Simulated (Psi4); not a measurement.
# r2SCAN/aug-cc-pVTZ run of H2 (hydrogen)

Aim: the vertical electron affinity of H2 (hydrogen) at r2SCAN/aug-cc-pVTZ, from 2 runs. 

The calculation is run with Psi4 1.11.

9 further runs of the same task are left out: 7 that didn't finish, 2 set aside as unsound or not needed.

**What is known from experiment.**

H₂ is two protons held by a single σ bond made of one electron pair, and its light nuclei make zero-point motion and isotopic mass matter in almost every measured energy. Coulomb explosion imaging of a supersonic jet gives an equilibrium distance of 1.34 a.u., from a Morse fit to the measured potential [9]. This is unusually short against the accepted value of about 1.4 a.u. and is a poor test of a calculated bond length.

The strength of the bond has been measured very precisely in D₂. Laser spectroscopy of a supersonic beam gives an adiabatic ionization energy of 124745.39374 ± 0.00003 cm⁻¹ between rovibrational ground levels, and a thermochemical cycle then gives D₀ = 36748.36228 ± 0.00003 cm⁻¹ for the centroid of the N = 0 level [5]. The static well depth of D₂ is greater than D₀ by the zero-point energy, roughly 0.19 eV. The static adiabatic ionization energy lies above the measured one by roughly 0.09 eV, because the ion is more weakly bound and has less zero-point energy.

Rotation of H₂ appears in the Raman spectrum of para-enriched gas at about 3 bar and room temperature, with lines at 355 (J = 0→2), 586 (1→3), 812 (2→4) and 1032 cm⁻¹ (3→5) [6]. High in the ground-state well, the v = 11 levels of H₂ with J = 1, 3, 4 and 5 lie at 32937.7554 ± 0.0016, 33186.4791 ± 0.0016, 33380.1025 ± 0.0033 and 33615.5371 ± 0.0018 cm⁻¹ above v = 0, J = 0; they were extracted from two-photon EF–X transitions using known EF level energies [7]. They test the anharmonic part of the potential, not a harmonic frequency.

Electronic excitation weakens the bond. In VUV absorption of D₂, the B state has its v = 0 and v = 1 levels (J = 0) at 90633.47 and 91575.79 cm⁻¹ above the ground level, each ± 0.03 cm⁻¹ [4], a much smaller vibrational spacing than in the ground state. The C ¹Πᵤ⁻ level with v = 0, J = 1 lies at 99424.672 ± 0.006 cm⁻¹, an earlier laser value quoted in [4]. The Q(1) line of the D–X (0,0) band of D₂ is at 113162.66 ± 0.06 cm⁻¹ [8].

Electron energy loss shows broader envelopes. Fits averaged over beam energies of 14–25 keV put the main excitation peak at 12.67 ± 0.02 eV in H₂ and 12.80 ± 0.04 eV in D₂, for gas at about 30 K [2]. A fit with three excitation peaks at 18.6 keV, on gas with 96 % D₂, gives 11.793 ± 0.020, 12.730 ± 0.005 and 14.875 ± 0.011 eV [3]. The two D₂ values near 12.8 eV are not the same quantity: the first is the only excitation peak in its fit, the second is one of three.

The closed shell interacts only weakly with rare gases. At room temperature, the second virial coefficient of the deuteron shielding of dilute D₂, after subtraction of an estimated bulk susceptibility term, is −0.55 ± 0.20 in He, 0.27 ± 0.09 in Ne and −3.78 ± 0.62 ppm mL/mol in Ar [1]. The Ne value is a small difference of two large terms and is opposite in sign to the calculated −0.38 ppm mL/mol, so its sign is not secure.

Sources

[1] "Weak intermolecular interactions in gas-phase NMR" (2011, arXiv:1107.5261)
[2] "Electron scattering on hydrogen and deuterium molecules at 14-25 keV by the "Troitsk nu-mass" experiment" (2016, arXiv:1603.04243)
[3] "Precision measurement of the electron energy-loss function in tritium and deuterium gas for the KATRIN experiment" (2021, arXiv:2105.06930)
[4] "VUV Fourier-transform absorption study of the Lyman and Werner bands in D2" (2012, arXiv:1204.3024)
[5] "Improved Ionization and Dissociation Energies of the Deuterium Molecule" (2022, arXiv:2202.00532)
[6] "Reconversion of Parahydrogen Gas in Surfactant-Coated Glass NMR Tubes" (2023, doi:10.3390/molecules28052329)
[7] "Precision measurements and test of molecular theory in highly excited vibrational states of H2 (v = 11)" (2016, doi:10.1007/s00340-016-6570-1)
[8] "VUV Spectroscopic Study of the D^1\Pi State of Molecular Deuterium" (2013, arXiv:1301.0415)
[9] "Determination of the He-He, Ne-Ne, Ar-Ar, and H$_{2}$ interaction potential by wave function imaging" (2018, arXiv:1802.02787)

The runs below aren't set against these values.

## 1. The molecule

H2: 2 atoms, total charge 0, spin state singlet. SMILES: `[H][H]`. The coordinates come from a PBE0-D4/def2-TZVP relaxation.

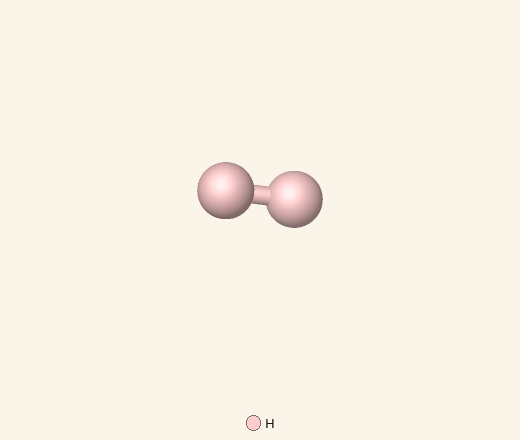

The structure, seen from a chosen angle (hydrogen pink).

## 2. The energy at r2SCAN/aug-cc-pVTZ

The input, run.py:

```python
import numpy as np
from ase.calculators.psi4 import Psi4
from ase import Atoms

a = Atoms(['H', 'H'], positions=[
    [0.319300, -0.099200, 0.165500],
    [-0.319300, 0.099200, -0.165500],
])
calc = Psi4(atoms=a, method='r2scan', basis='aug-cc-pVTZ', memory='1600MB', num_threads=1, charge=0, multiplicity=1, label='psi4-calc')
calc.psi4.set_options({'puream': True, 'e_convergence': 1e-09, 'd_convergence': 1e-08, 'scf_type': 'pk', 'dft_radial_points': 99, 'dft_spherical_points': 590})
a.calc = calc

print(f'energy: {a.get_potential_energy():.6f} eV')
```

Command:

```bash
python run.py
```

psi4-calc.dat:

```text
[...]
  Running in c1 symmetry.
[...]
  Nuclear repulsion =    0.709214241018519
[...]
  Multiplicity = 1
[...]
  Nalpha       = 1
  Nbeta        = 1
[...]
    Number of basis functions: 46
[...]
   @RKS iter   1:    -1.16297573342359   -2.33003e-01   2.30409e-03 ADIIS/DIIS
[...]
   @RKS iter   6:    -1.17129788053245   -4.48050e-11   4.94594e-09 DIIS
[...]
    Orbital Energies [Eh]
    ---------------------
    Doubly Occupied:
       1A     -0.396460
    Virtual:
       2A      0.057685     3A      0.099135     4A      0.145929
       5A      0.152517     6A      0.152517     7A      0.303954
       8A      0.340514     9A      0.340514    10A      0.396787
      11A      0.434063    12A      0.703272    13A      0.703272
      14A      0.709369    15A      0.787812    16A      0.787812
      17A      0.868421    18A      0.879972    19A      0.879972
      20A      1.033188    21A      1.033188    22A      1.040652
      23A      1.040652    24A      1.060957    25A      1.423344
[...]
  @RKS Final Energy:    -1.17129788053245
   => Energetics <=
    Nuclear Repulsion Energy =              0.7092142410185192
    One-Electron Energy =                  -2.4997864185716372
    Two-Electron Energy =                   1.3160310191275939
    DFT Exchange-Correlation Energy =      -0.6967567221069295
    Empirical Dispersion Energy =           0.0000000000000000
    VV10 Nonlocal Energy =                  0.0000000000000000
    Total Energy =                         -1.1712978805324537
[...]
 Multipole Moments:
 ------------------------------------------------------------------------------------
     Multipole            Electronic (a.u.)      Nuclear  (a.u.)        Total (a.u.)
 ------------------------------------------------------------------------------------
 L = 1.  Multiply by 2.5417464519 to convert [e a0] to [Debye]
 Dipole X            :         -0.0000000            0.0000000           -0.0000000
 Dipole Y            :          0.0000000            0.0000000            0.0000000
 Dipole Z            :         -0.0000000            0.0000000           -0.0000000
 Magnitude           :                                                    0.0000000
[...]
```

On the terminal:

```text
energy: -31.872639 eV
```

It took 2.8 s on 1 thread of AMD EPYC 9R45 (Zen 5), shared host; peak memory 0.61 GiB.

## 3. The doublet anion: energy and gradient at U-r2SCAN/aug-cc-pVTZ

The input, calc.inp:

```
memory 1600 mb

molecule system {
  -1 2
  H
  H 1 0.746146
  symmetry c1
  no_reorient
  no_com
}

set {
  reference uks
  puream true
  e_convergence 1e-09
  d_convergence 1e-08
  scf_type pk
  dft_radial_points 99
  dft_spherical_points 590
  maxiter 100
}

energy_value, wavefunction = gradient("r2scan/aug-cc-pVTZ", return_wfn=True)
oeprop(wavefunction, "DIPOLE", "MULLIKEN_CHARGES", "MAYER_INDICES")
print_variables()
```

Command:

```bash
psi4 calc.inp calc.out -n 1
```

calc.out, cut to the lines that bear on the results:

```text
[...]
  Running in c1 symmetry.
[...]
  Nuclear repulsion =    0.709214028715560
[...]
  Multiplicity = 2
[...]
  Nalpha       = 2
  Nbeta        = 1
[...]
    Number of basis functions: 46
[...]
   @UKS iter   1:    -1.00031248633977   -7.03393e-02   5.21276e-03 DIIS/ADIIS
[...]
   @UKS iter   9:    -1.12933487525823   -2.11120e-12   2.23462e-09 DIIS
[...]
   @S^2 Observed:                7.500951347E-01
[...]
  @UKS Final Energy:    -1.12933487525823
   => Energetics <=
    Nuclear Repulsion Energy =              0.7092140287155598
    One-Electron Energy =                  -2.7694204826480182
    Two-Electron Energy =                   1.7075535985835513
    DFT Exchange-Correlation Energy =      -0.7766820199093185
    Empirical Dispersion Energy =           0.0000000000000000
    VV10 Nonlocal Energy =                  0.0000000000000000
    Total Energy =                         -1.1293348752582255
[...]
  -Total Gradient:
     Atom            X                  Y                   Z
    ------   -----------------  -----------------  -----------------
       1        0.000000000000     0.000000000000     0.008353951127
       2       -0.000000000000     0.000000000000    -0.008353951126
[...]
 Multipole Moments:
 ------------------------------------------------------------------------------------
     Multipole            Electronic (a.u.)      Nuclear  (a.u.)        Total (a.u.)
 ------------------------------------------------------------------------------------
 L = 1.  Multiply by 2.5417464519 to convert [e a0] to [Debye]
 Dipole X            :         -0.0000000            0.0000000           -0.0000000
 Dipole Y            :          0.0000000            0.0000000            0.0000000
 Dipole Z            :          0.0000000            0.0000000            0.0000000
 Magnitude           :                                                    0.0000000
[...]
  Mulliken Charges: (a.u.)
   Center  Symbol    Alpha    Beta     Spin     Total
       1     H     1.00000  0.50000  0.50000 -0.50000
       2     H     1.00000  0.50000  0.50000 -0.50000
   Total alpha =  2.00000, Total beta =  1.00000, Total charge = -1.00000
  Mayer Bond Indices:
  Total Bond Index:
  Irrep: 1 Size: 2 x 2
                 1                   2
[...]
```

Run time: 6 s. Hardware: 1 thread of AMD EPYC 9R45 (Zen 5), shared host; peak memory 0.6 GiB.

## 4. Results

Level: r2SCAN/aug-cc-pVTZ.

```
                                         quantity        value
                         singlet H2: total energy  -1.17130 Eh
                        singlet H2: dipole moment       0.00 D
                          singlet H2: HOMO energy    -10.79 eV
                          singlet H2: LUMO energy      1.57 eV
                        singlet H2: HOMO–LUMO gap     12.36 eV
                      doublet anion: total energy  -1.12933 Eh
doublet anion: HOMO energy (highest over α and β)      2.36 eV
 doublet anion: LUMO energy (lowest over α and β)      3.00 eV
                              doublet anion: ⟨S²⟩        0.750
          doublet anion: largest force on an atom   0.430 eV/Å
vertical electron affinity (to the doublet anion)    -1.142 eV
```

The anion lies 1.14 eV (110 kJ/mol) above the neutral: the electron isn't bound at this level, and such a value depends on the basis. The HOMO (doublet anion) lies at positive energy, 2.36 eV, as semi-local functionals often give for anions; only total energies tell whether the electron is bound.
